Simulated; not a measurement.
# Single-point calculation of Mo

Mo (Im-3m, 8 atoms in the cell), computed with DFT, PBEsol, plane waves, PAW, no spin polarisation.

The structure derives from an entry of the Crystallography Open Database. Figures and captions count atoms from 1; the log counts them from 0 in places.

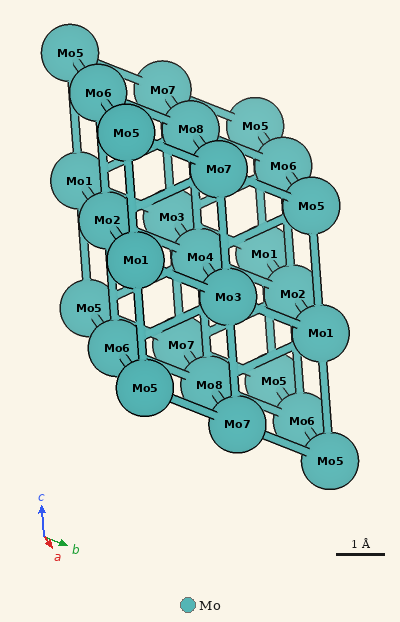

Fig. 1: The input geometry (ball-and-stick view of the cell of the calculation, seen slightly off an axis; atoms are numbered from 1 in the order of the input). An atom can appear more than once, as a periodic image. Near neighbours in the periodic cell (some may lie outside the picture): Mo has 8 Mo at 2.71 Å.

Input:
```yaml
crystal:
  lattice:
    - [3.1293068543, -3.1293068543, 3.1293068543]
    - [-3.1293068543, 3.1293068543, 3.1293068543]
    - [-3.1293068543, -3.1293068543, -3.1293068543]
  atoms:
    - { symbol: Mo, position: [0.0, 0.0, 0.5] }
    - { symbol: Mo, position: [0.5, 0.0, 0.5] }
    - { symbol: Mo, position: [0.0, 0.5, 0.5] }
    - { symbol: Mo, position: [0.5, 0.5, 0.5] }
    - { symbol: Mo, position: [0.0, 0.0, 0.0] }
    - { symbol: Mo, position: [0.5, 0.0, 0.0] }
    - { symbol: Mo, position: [0.0, 0.5, 0.0] }
    - { symbol: Mo, position: [0.5, 0.5, 0.0] }
basis:
  ecutwfc: 420
kpoints:
  mp_grid: { grid: [14, 14, 14] }
hamiltonian:
  xc: pbesol
scf:
  occupations: { method: gaussian, width: 0.15 }
  mixing: { preconditioner: kerker_dos }
output:
  forces: true
  eigenvalues: true
  stress: true
```

Machine: 2 threads of Arm Neoverse V1, 24 GiB of memory available, shared host.

Command:
```bash
dft run input.yaml --threads 2 --pin off --max-ram 5120MiB --backend cpu --events-out ev --progress --plain --runs-dir out
```

The program's output:
```
Engine: dft, aarch64-unknown-linux-gnu
Pseudopotentials: kind: paw
Pseudopotential: Mo, paw, valence charge 14, recommended cutoff 420 eV (normal), Mo.paw
Functional definition: PBEsol
  exchange = pbesol_x
  correlation = pbesol_c
Crystal: 8 atoms, lattice volume = 122.576 Å³
Basis set: ecut = 420 eV, 2347 PW (Γ), exchange–correlation on 80×80×80 points (8 copies of the dense FFT grid, shifted against one another)
Bands: 68, of which v1, the nominal top of the filled ones, is band 56 counted from 1 (55 counted from 0)
Symmetry: 384 space group operations
Space group: Im-3m (ITA 229), of the structure as read, at distance tolerance 5.0e-5 Å
k-points: 104 of 2744
Non-local potential: Mo, projectors of the file, l = 0: 3, l = 1: 2, l = 2: 2, l = 3: 1
PAW form: soft (Blöchl's): semilocal exchange-correlation on the pseudo side does not see the compensation charge
PAW frozen core: Mo, regenerated for the run's functional, and the local potential with it (the file was generated under x = pbe(κ = 0.804, μ = 0.2195149727645171), c = pbe(β = 0.06672455060314922))
PAW one-centre angular grid: Mo, 590 points (default); XC on 64 Gauss nodes
Initial density: superposition of atomic densities (neutral atoms: chi_scale 0, normalization atom), corrected by the library's trained network
Initial wavefunctions: pseudopotential atomic-orbital guess
Functional: x = pbesol(κ = 0.804, μ = 0.12345679012345678), c = pbesol(β = 0.046)
SCF iter   1: F=—  HF=-39179.792093 eV  |F-HF|=—  |Δ(HF+E_count)|=         —  Δρ=6.36e-3  dr2=3.34e-2  ethr=1.77e-3  ⟨swp⟩=4.2  Hψ=22827  notcnv=0
SCF iter   2: F=—  HF=-39179.785202 eV  |F-HF|=—  |Δ(HF+E_count)|=   6.89e-3  Δρ=3.45e-3  dr2=9.31e-3  ethr=2.98e-5  ⟨swp⟩=2.5  Hψ=12465  notcnv=0
SCF iter   3: F=—  HF=-39179.782077 eV  |F-HF|=—  |Δ(HF+E_count)|=   3.12e-3  Δρ=3.74e-4  dr2=9.81e-5  ethr=8.31e-6  ⟨swp⟩=2.0  Hψ=9168  notcnv=0
SCF iter   4: F=—  HF=-39179.782043 eV  |F-HF|=—  |Δ(HF+E_count)|=   3.36e-5  Δρ=6.56e-5  dr2=2.70e-6  ethr=8.76e-8  ⟨swp⟩=2.4  Hψ=10952  notcnv=0
iter 5 did not close the SCF: its close was put off for the readings that it lacked (scf_convergence_deferred on its scf_iter line)
SCF iter   5: F=-39179.782043 eV  HF=-39179.782043 eV  |F-HF|=9.31e-10  |Δ(HF+E_count)|=   1.91e-8  Δρ=8.96e-6  dr2=2.97e-8  ethr=2.41e-9  ⟨swp⟩=1.1  Hψ=7139  notcnv=0
SCF iter   6: F=-39179.782043 eV  HF=-39179.782043 eV  |F-HF|=2.91e-11  |Δ(HF+E_count)|=   7.42e-9  Δρ=1.53e-6  dr2=6.71e-10  ethr=2.65e-11  ⟨swp⟩=4.7  Hψ=23519  notcnv=0
SCF 1 converged in 6 iterations: F = -39179.782043 eV  dr2 = 6.71e-10
  greatest PAW one-centre occupation: 0.999 electrons in one spin orbital (limit 2), on the Mo atom at site 7 (counted from 0), in its partial waves of l = 0
```

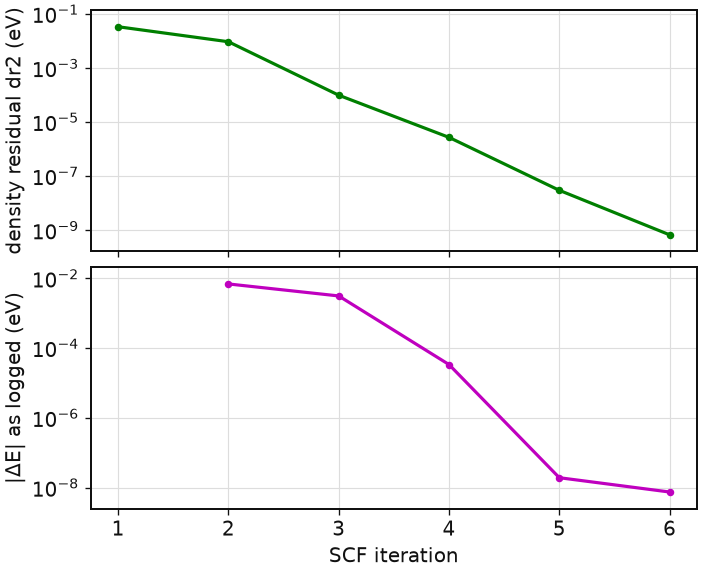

Fig. 2: Convergence of the self-consistent field: density residual dr2 and size of the energy change against the SCF iteration. The residual falls at every step.

```
SCF converged after 6 iterations
Free energy (F): -39179.782043 eV
Harris-Foulkes:  -39179.782043 eV  (|F-HF|=2.91e-11)
Internal energy: -39179.720917 eV  (E = F + TS)
E sigma→0 (E₀):  -39179.751480 eV
Entropy (-TS):   -0.061127 eV (-7.641 meV/atom)
Fermi energy:    21.496281 eV
--- Per-component energies (eV) ---
  E_band       = -397.570772
  E_kinetic    = 3533.017530
  E_local      = -6164.436417  (includes V_loc(G=0)·N_el)
  E_nonlocal   = 1156.394636
  E_hartree    = 2035.020456
  E_xc         = -1461.777468
  E_vxc        = -1831.148544  (∫ρ·V_xc dr)
  E_paw        = -25150.675492  (= ΣΔE_a)
  E_vpaw       = -1161.439392  (= ΣTr[D̂ρ^β])
  E_aug_tail   = 0.000329  (compensation charges beyond the density's cutoff)
  E_ewald      = -13128.938886
  E_core_change = 1.674395  (= ΣΔE_core)
  E_smearing   = -0.061127  (= −TS)
  E_closure    = -0.000000  (closes the sum)
  Σ components = -39179.782043   (vs F -39179.782043, Δ=0.00e0)
--- Forces (eV/Å), atoms counted from 1 ---
  atom   1  Mo    -0.00000000    -0.00000000    -0.00000000
  atom   2  Mo    -0.00000000     0.00000000    -0.00000000
  atom   3  Mo    -0.00000000     0.00000000    -0.00000000
  atom   4  Mo    -0.00000000     0.00000000    -0.00000000
  atom   5  Mo    -0.00000000    -0.00000000     0.00000000
  atom   6  Mo    -0.00000000     0.00000000     0.00000000
  atom   7  Mo    -0.00000000     0.00000000    -0.00000000
  atom   8  Mo    -0.00000000     0.00000000    -0.00000000
  max |Σ_I F_I| component: 1.48e-28 eV/Å
--- Stress (GPa, compression-positive) ---
        0.169147       0.000000      -0.000000
        0.000000       0.169147       0.000000
        0.000000      -0.000000       0.169147
  P = ⅓ Tr σ = 0.1691 GPa (1.691 kbar)
--- Band table (eV; the first three rows and the last of 104) ---
  k-point 0: bands = ["-39.7377", "-39.4489", "-39.4489", "-39.4489", "-39.4489", "-39.4489", "-39.4489", "-39.2472", "-14.4714", "-14.4714", "-14.4714", "-14.4714", "-14.4714", "-14.4714", "-14.0004", "-14.0004", "-14.0004", "-13.4453", "-13.4453", "-13.4453", "-13.4453", "-13.4453", "-13.4453", "-12.9830", "-12.9830", "-12.9830", "-12.9830", "-12.9830", "-12.9830", "-12.9694", "-12.9694", "-12.9694", "14.1279", "15.8464", "15.8464", "15.9991", "15.9991", "15.9991", "15.9991", "15.9991", "15.9991", "17.9594", "17.9594", "17.9594", "17.9594", "17.9594", "17.9594", "20.0590", "20.0590", "20.0590", "23.1426", "23.1426", "23.1426", "23.1426", "23.1426", "23.1426", "23.1451", "23.1451", "23.1922", "23.1922", "23.1922", "23.1922", "23.1922", "23.1922", "23.8368", "23.8368", "23.8368", "23.8368"]
  k-point 1: bands = ["-39.7341", "-39.4526", "-39.4489", "-39.4489", "-39.4489", "-39.4489", "-39.4464", "-39.2498", "-14.4657", "-14.4611", "-14.4611", "-14.4611", "-14.4611", "-14.4538", "-14.0065", "-13.9938", "-13.9884", "-13.4526", "-13.4494", "-13.4494", "-13.4494", "-13.4494", "-13.4396", "-12.9966", "-12.9910", "-12.9910", "-12.9910", "-12.9910", "-12.9897", "-12.9828", "-12.9756", "-12.9696", "14.1864", "15.8822", "15.8931", "16.0221", "16.0450", "16.0452", "16.0452", "16.0452", "16.0452", "17.9783", "17.9783", "17.9783", "17.9783", "17.9807", "18.0180", "20.0255", "20.0542", "20.1138", "22.5344", "22.8000", "22.8000", "22.8000", "22.8000", "22.8659", "23.0854", "23.0929", "23.1457", "23.1943", "23.1943", "23.1943", "23.1943", "23.2985", "23.8175", "24.0203", "24.0203", "24.0203"]
  k-point 2: bands = ["-39.7237", "-39.4635", "-39.4489", "-39.4489", "-39.4489", "-39.4489", "-39.4390", "-39.2573", "-14.4490", "-14.4310", "-14.4310", "-14.4310", "-14.4310", "-14.4018", "-14.0246", "-13.9741", "-13.9528", "-13.4741", "-13.4623", "-13.4623", "-13.4623", "-13.4623", "-13.4226", "-13.0493", "-13.0365", "-13.0130", "-13.0130", "-13.0130", "-13.0130", "-12.9939", "-12.9823", "-12.9701", "14.3583", "15.9872", "16.0327", "16.0873", "16.1774", "16.1807", "16.1807", "16.1807", "16.1807", "18.0323", "18.0323", "18.0323", "18.0323", "18.0441", "18.1928", "19.9281", "20.0361", "20.2774", "21.6982", "22.2064", "22.2064", "22.2064", "22.2064", "22.3958", "22.7970", "22.9548", "23.1472", "23.1472", "23.1472", "23.1472", "23.1487", "23.2954", "23.7629", "24.2043", "24.2043", "24.2043"]
  k-point 103: bands = ["-39.4732", "-39.4732", "-39.4732", "-39.4732", "-39.4732", "-39.4732", "-39.4259", "-39.4259", "-13.7772", "-13.7772", "-13.7772", "-13.7772", "-13.7772", "-13.7772", "-13.7331", "-13.7331", "-13.7331", "-13.7331", "-13.7331", "-13.7331", "-13.4767", "-13.4767", "-13.4767", "-13.4767", "-13.4767", "-13.4767", "-13.4767", "-13.4767", "-13.4767", "-13.4767", "-13.4767", "-13.4767", "17.6586", "17.6586", "17.6586", "17.6586", "17.6586", "17.6586", "18.6764", "18.6764", "18.6764", "18.6764", "18.6764", "18.6764", "18.7894", "18.7894", "18.7894", "18.7894", "18.7894", "18.7894", "20.8255", "20.8255", "20.8255", "20.8255", "20.8255", "20.8255", "20.8255", "20.8255", "20.8255", "20.8255", "20.8255", "20.8255", "22.3591", "22.3591", "22.3591", "22.3591", "22.3591", "22.3591"]
```

Results in brief:

```tsv
quantity	value
outcome	converged
space group (tolerance 0.01 Å)	Im-3m (229)
electrons treated	112
free energy	−39179.7820 eV
Fermi energy	21.496 eV
gap on the k-point mesh	none (metallic)
pressure	0.17 GPa
largest force (length of the vector)	under 0.001 eV/Å
wall time	22 s (CPU time 44 s)
peak memory	0.8 GiB
```

Notes:

Settings chosen away from the usual ones: scf.mixing.preconditioner set to kerker_dos.
